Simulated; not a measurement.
# GePt (Pnma): Migdal–Eliashberg transition temperature, part 2 of 2

Wanted: λ, ω_log and Tc of GePt (Pnma). The cell shown first is a relaxed one, from steps not shown here.

DFT PBE, scalar-relativistic, plane waves, PAW; PAW set soft_1.

So far, coupling constant λ: step 2 (resistivity: q 2×3×2, k 6×9×4, scattering 8×12×8) 0.379.

## 3. Resistivity: q 2×4×2, k 6×8×6, scattering 12×16×8

The next rung changes the q mesh, which sets the reach of the force constants and couplings; the k mesh of the density and its response; the scattering mesh, which samples the Fermi surface.

Contents of input.yaml:

```yaml
crystal:
  lattice:
    - [5.8106294146, 0.0, 0.0]
    - [0.0, 3.7683646212, 0.0]
    - [0.0, 0.0, 6.1629490459]
  atoms:
    - { symbol: Ge, position: [0.1862134098, 0.25, 0.5891374101] }
    - { symbol: Ge, position: [0.3137865902, 0.75, 0.0891374101] }
    - { symbol: Ge, position: [0.6862134098, 0.25, 0.9108625899] }
    - { symbol: Ge, position: [0.8137865902, 0.75, 0.4108625899] }
    - { symbol: Pt, position: [0.9979138969, 0.25, 0.1921197429] }
    - { symbol: Pt, position: [0.5020861031, 0.75, 0.6921197429] }
    - { symbol: Pt, position: [0.4979138969, 0.25, 0.3078802571] }
    - { symbol: Pt, position: [0.0020861031, 0.75, 0.8078802571] }
kpoints:
  mp_grid: { grid: [6, 8, 6] }
hamiltonian:
  xc: pbe
  pseudopotentials: { kind: paw, paw: { folder: soft_1 } }
scf:
  occupations: { method: methfessel_paxton, width: 0.2 }
output:
  eigenvalues: true
phonons:
  method: dfpt
  qmesh: [2, 4, 2]
  temperatures: { t_max: 1000, t_step: 50 }
  qpath:
    path:
      - [[0.0, 0.0, 0.0], [0.5, 0.0, 0.0], [0.5, 0.5, 0.0], [0.0, 0.5, 0.0], [0.0, 0.0, 0.0], [0.0, 0.0, 0.5], [0.5, 0.0, 0.5], [0.5, 0.5, 0.5], [0.0, 0.5, 0.5], [0.0, 0.0, 0.5]]
      - [[0.5, 0.0, 0.0], [0.5, 0.0, 0.5]]
    npoints: 6
  electrical_resistivity:
    mesh: [12, 16, 8]
    temperatures: [20.0, 50.0, 80.0, 100.0, 150.0, 200.0, 273.0, 300.0, 400.0, 500.0, 600.0, 800.0]
  superconductivity: { mesh: [12, 16, 8] }
```

Run with:

```bash
$ dft run input.yaml --threads 16 --pin off --max-ram 92160MiB --backend cuda --events-out ev --progress --plain --runs-dir out --max-vram 78GiB
```

Numbers of over 12 decimals in the logs are rounded to 6 here.

Log:

```text
[...]
Crystal: 8 atoms, lattice volume = 134.947 Å³
Basis set: ecut = 420 eV, 2623 PW (Γ), exchange–correlation on 80×60×96 points (8 copies of the dense FFT grid, shifted against one another)
Bands: 77, of which v1, the nominal top of the filled ones, is band 64 counted from 1 (63 counted from 0)
Symmetry: 8 space group operations
k-points: 80 of 288
[...]
SCF iter   1: F=—  HF=-67286.381801 eV  |F-HF|=—  |Δ(HF+E_count)|=         —  Δρ=1.01e-1  dr2=1.85e1  ethr=3.10e-3  ⟨swp⟩=4.9  Hψ=19237  notcnv=0
[...]
SCF iter   2: F=—  HF=-67283.506205 eV  |F-HF|=—  |Δ(HF+E_count)|=    2.88e0  S|Δr|=    0.00e0  Δρ=5.13e-2  dr2=4.94e0  ethr=3.10e-3  ⟨swp⟩=2.0  Hψ=9427  notcnv=0  defer=242
[...]
SCF iter  13: F=-67282.516008 eV  HF=-67282.516008 eV  |F-HF|=1.46e-11  |Δ(HF+E_count)|=  1.46e-11  S|Δr|=    0.00e0  Δρ=2.63e-8  dr2=1.35e-12  ethr=1.00e-12  ⟨swp⟩=10.8  Hψ=27325  notcnv=0
SCF 1 converged in 13 iterations: F = -67282.516008 eV  dr2 = 1.35e-12
[...]
SCF iter   2: F=—  HF=-67282.516008 eV  |F-HF|=—  |Δ(HF+E_count)|=   5.47e-4  S|Δr|=    0.00e0  Δρ=2.18e-7  dr2=4.92e-11  ethr=1.00e-12  ⟨swp⟩=3.8  Hψ=16768  notcnv=0
[...]
SCF iter   4: F=-67282.516008 eV  HF=-67282.516008 eV  |F-HF|=0.00e0  |Δ(HF+E_count)|=  1.46e-11  S|Δr|=    0.00e0  Δρ=8.97e-8  dr2=8.18e-12  ethr=1.00e-12  ⟨swp⟩=3.5  Hψ=15544  notcnv=0
SCF 2 converged in 4 iterations: F = -67282.516008 eV  dr2 = 8.18e-12
[...]
SCF 3 converged in 13 iterations: F = -67282.516008 eV  dr2 = 1.33e-12
[...]
SCF converged after 13 iterations
[...]
not converged in the mesh (λ_tr; the resistivity at 20 K by 16.93 %; the resistivity at 50 K by 13.21 %; the resistivity at 80 K by 11.86 %; the resistivity at 100 K by 11.43 %; the resistivity at 150 K by 10.83 %; the resistivity at 200 K by 10.44 %; the resistivity at 273 K by 9.95 %; the resistivity at 300 K by 9.77 %; the resistivity at 400 K by 9.10 %; the resistivity at 500 K by 8.45 %; the resistivity at 600 [...]
  vibrations of 16 cells: unjudged by the run; compare a larger repeat
[...]
--- Superconductivity: potentials and phonons of a 2×4×2 supercell ---
           mesh         λ    ħω_log (meV)  μ* declared at (meV)
        12×16×8    0.3773           9.947               12.286
          6×8×4    0.3802          10.108               12.473
  λ by the species' shares of the modes' patterns: Ge 0.0960, Pt 0.2813
[...]
0.08      0.562         0.572         0.519         0.519         0.590         0.590          0.590
      0.10      0.341         0.346         0.307         0.308         0.365         0.366          0.366
      0.12      0.186         0.188         0.165         0.165         0.209         0.209          0.209
      0.13      0.130         0.132         0.116         0.116         0.153         0.153          0.153
      0.14      0.087         0.089    none_found    none_found         0.109         0.109          0.109
      0.16      0.033         0.034    none_found    none_found    none_found    none_found     none_found
      0.20      0.002         0.002    none_found    none_found    none_found    none_found     none_found
  none_found: no transition down to 0.1 K
[...]
not converged in the mesh (the transition temperature): between neighbouring meshes, the two finest first, λ moves by 0.76 % and the anisotropic transition temperature over the full bandwidth at μ* = 0.13 by 6.73 %; converged means that the two finest part by at most 2.00 % and 5.00 %
  vibrations of 16 cells: unjudged by the run; compare a larger repeat
[...]
```

The job ended after 3.3 min (1 × NVIDIA GB200 with 16 threads of Arm Neoverse V2, shared host; peak memory 9.4 GiB).

This step gave:

- zero point energy: 0.1955 eV/cell
- highest frequency on the path or at a solved wavevector: 241.4 cm⁻¹
- resistivity at 300 K: 26.51 μΩ cm, mean of the axes
- coupling constant λ: 0.3773
- density of states at the Fermi level: 1.066 states/eV a spin and cell
- log mean phonon energy ħω_log: 9.947 meV
- transport coupling constant λ_tr: 0.4584, 0.3744, 0.387 (xx, yy, zz)
- Drude plasma energy: 4.029, 4.663, 4.07 eV (xx, yy, zz)
- resistivity times mean free path: 19.65, 16.49, 20.51 × 10⁻¹⁶ Ω m² (xx, yy, zz)
- second-moment phonon energy ħω₂: 12.29 meV

An empty cell: under 1 mK by a formula, or no transition down to the floor of the Eliashberg search. Transition temperatures:

```tsv
μ*	McMillan Tc (K)	Allen–Dynes Tc (K)	isotropic Fermi-surface Tc (K)	isotropic full bandwidth Tc (K)	anisotropic Fermi-surface Tc (K)	anisotropic full bandwidth Tc (K)	anisotropic narrow window Tc (K)
0.08	0.562	0.572	0.519	0.519	0.59	0.59	0.59
0.1	0.341	0.346	0.307	0.308	0.365	0.366	0.366
0.12	0.186	0.188	0.165	0.165	0.209	0.209	0.209
0.13	0.13	0.132	0.116	0.116	0.153	0.153	0.153
0.14	0.0874	0.0885	-	-	0.109	0.109	0.109
0.16	0.0335	0.0338	-	-	-	-	-
0.2	0.00165	0.00166	-	-	-	-	-
```

The Eliashberg function α²F has structure finer than the step of the table below, so its rows give means over 2 meV, whole bins alone (the curve runs from 0.117 to 29.8 meV). Peaks (meV: height): α²F 8.5: 0.340, 12.3: 0.219, 13.7: 0.169, 16.7: 0.064, 28.1: 0.106; α²F tr 8.5: 0.384, 12.0: 0.227, 13.7: 0.198, 16.7: 0.0679, 28.1: 0.0927.

Table of Eliashberg function α²F by phonon energy; means over each step:

```tsv
phonon energy (meV)	α²F	α²F tr
2	0.00108	6.0e-4
4	0.0119	0.0114
6	0.0739	0.0880
8	0.232	0.251
10	0.166	0.180
12	0.161	0.172
14	0.0874	0.0983
16	0.0392	0.0403
18	0.0359	0.0340
20	0.0234	0.0244
22	0.0363	0.0355
24	0.0444	0.0461
26	0.0358	0.0327
28	0.0762	0.0715
```

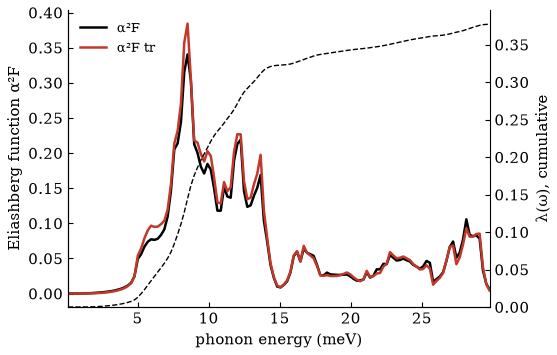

Eliashberg function α²F, plotted against phonon energy. The dashed line is the running λ.

The Eliashberg function α²F has structure finer than the step of the table below, so its rows give means over 2 meV, whole bins alone (the curve runs from 0.117 to 29.8 meV). Peaks (meV: height): α²F 8.5: 0.340, 12.3: 0.219, 13.7: 0.169, 16.7: 0.064, 28.1: 0.106; Ge 8.5: 0.056, 12.3: 0.0312, 13.7: 0.0382, 16.2: 0.0444, 22.8: 0.0459, 27.2: 0.0623, 28.1: 0.0973; Pt 8.5: 0.284, 12.3: 0.188.

Table of Eliashberg function α²F by phonon energy; means over each step:

```tsv
phonon energy (meV)	α²F	Ge	Pt
2	0.00108	2.8e-4	8.2e-4
4	0.0119	0.00253	0.00941
6	0.0739	0.0117	0.0622
8	0.232	0.0359	0.197
10	0.166	0.0246	0.141
12	0.161	0.0216	0.139
14	0.0874	0.0180	0.0694
16	0.0392	0.0278	0.0114
18	0.0359	0.0288	0.00711
20	0.0234	0.0201	0.00329
22	0.0363	0.0308	0.00554
24	0.0444	0.0372	0.00718
26	0.0358	0.0308	0.00506
28	0.0762	0.0683	0.00799
```

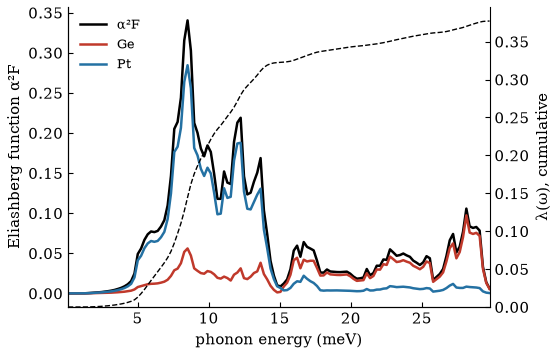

Eliashberg function α²F, plotted against phonon energy. The dashed line is the running λ.

Anisotropic full-bandwidth solution, weighted at the Fermi level. Gaps:

```tsv
mu*	T (K)	mean gap (meV)	5 % (meV)	95 % (meV)	mean Z
0.1	0.0914	0.0527	0.0391	0.0684	1.38
0.1	0.183	0.0501	0.0371	0.065	1.38
0.1	0.274	0.0402	0.0298	0.0521	1.38
0.1	0.329	0.0271	0.0201	0.0351	1.38
0.13	0.0382	0.0216	0.015	0.0293	1.38
0.13	0.0765	0.0205	0.0143	0.0278	1.38
0.13	0.115	0.0164	0.0114	0.0222	1.38
0.13	0.138	0.011	0.00769	0.0149	1.38
```

dTc/da2F against phonon energy:

```tsv
phonon energy (meV)	dTc/da2F (K/meV)
2.5	1.68
5.0	0.996
7.5	0.704
10.0	0.540
12.5	0.434
15.0	0.359
17.5	0.306
20.0	0.264
22.5	0.231
25.0	0.205
27.5	0.183
```

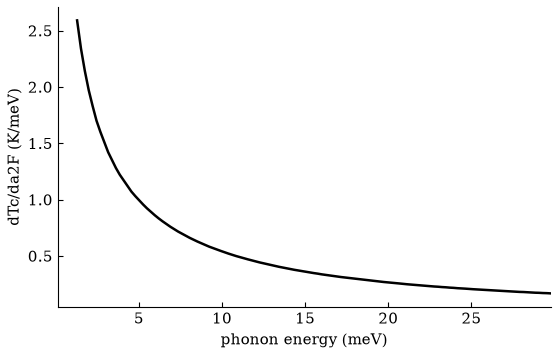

dTc/da2F against phonon energy.

Share of the Fermi-level states against lambda of a state:

```tsv
lambda of a state	share of the Fermi-level states
0.257	1.0e-4
0.273	0.0112
0.290	0.0404
0.306	0.0568
0.322	0.132
0.338	0.113
0.354	0.0999
0.370	0.113
0.387	0.0764
0.403	0.13
0.419	0.0513
0.435	0.0374
0.451	0.0659
0.467	0.0096
0.484	0.0211
0.500	0.0075
0.516	8.0e-4
0.532	0.0017
0.548	0.0147
0.564	0.0139
0.581	0.0031
0.597	0
0.613	1.0e-4
0.629	1.0e-4
```

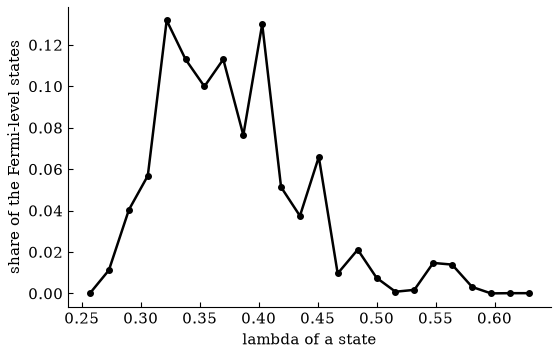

Share of the Fermi-level states against lambda of a state.

## 4. Results

```
meshes                                 : q 2×4×2, k 6×8×6, scattering 12×16×8
coupling constant λ                    : 0.377
log mean phonon energy ħω_log          : 9.95 meV
Allen–Dynes Tc at μ* = 0.1             : 0.346 K
Allen–Dynes Tc at μ* = 0.13            : 0.132 K
anisotropic Eliashberg Tc at μ* = 0.1  : 0.366 K
anisotropic Eliashberg Tc at μ* = 0.13 : 0.153 K
```

In words: In the last run (PBE, q 2×4×2, k 6×8×6, scattering 12×16×8), with λ = 0.38 and ħω_log = 9.95 meV, Tc at μ* = 0.13 is 0.13 K by McMillan's formula, 0.13 K by Allen and Dynes's and 0.15 K by the anisotropic Eliashberg equations. Allen and Dynes's formula meets the measured 0.4 K at μ* near 0.09. Raising μ* from 0.10 to 0.16 lowers the Allen–Dynes value from 0.35 to 0.034 K. The mean gap at a quarter of Tc gives 2Δ/k_B Tc = 3.28, against 3.53 in weak-coupling theory. The gap spreads from 0.015 to 0.029 meV over nine tenths of the Fermi surface. By the run's own test the transition temperature is not converged in the fine mesh. The run's transport test calls it not converged in the mesh; ρ(300 K) moves by 10 % in the component that moves most. λ of these runs moves by 1 to 9 % between their two finest meshes, and Tc by more, so small gaps between the runs or to the measured value rank nothing. Over the runs, λ takes the values 0.379 and 0.377, in the order shown. No spin–orbit coupling, which matters for Pt. μ* is a typed number, phonons are harmonic, and spin fluctuations are left out; at μ* = 0.13 McMillan's formula turns 1 % in λ into about 8.8 % in Tc.

Computed beside measured:

| quantity | measured | Allen–Dynes, PBE, q 2×3×2, fine 8×12×8 | Eliashberg, PBE, q 2×3×2, fine 8×12×8 | Allen–Dynes, PBE, q 2×4×2, fine 12×16×8 | Eliashberg, PBE, q 2×4×2, fine 12×16×8 |
| --- | --- | --- | --- | --- | --- |
| superconducting transition temperature (μ* = 0.13) (kelvin) | 0.4 | 0.14 (-65.8 %) | 0.16 (-59.2 %) | 0.13 (-67.0 %) | 0.15 (-61.8 %) |

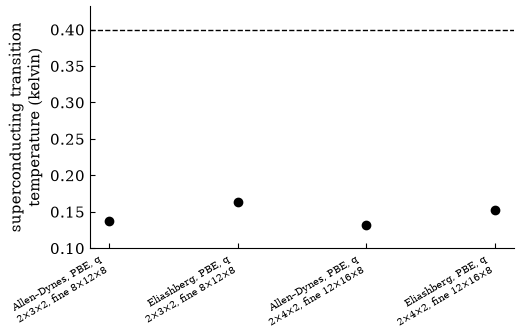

The superconducting transition temperature by level; the dashed line is the measured value.

Measured values from arxiv:1803.07238 (2018).

Verdict: For the superconducting transition temperature, of the levels listed nearest comes Eliashberg, PBE, q 2×3×2, fine 8×12×8 (-59.2 %, a clear miss) and farthest Allen–Dynes, PBE, q 2×4×2, fine 12×16×8 (-67.0 %, a clear miss). Limits of convergence are named above.

[Logs are printed without paths, hosts, clocks, repeated set-up lines and the standing remarks that a program may print on its own settings, such as how far it seeks lower states.]

[Hosts, paths, dates, database ids (printed as entryN), source tags and the programs' standing remarks are cut or masked in the printed files.]
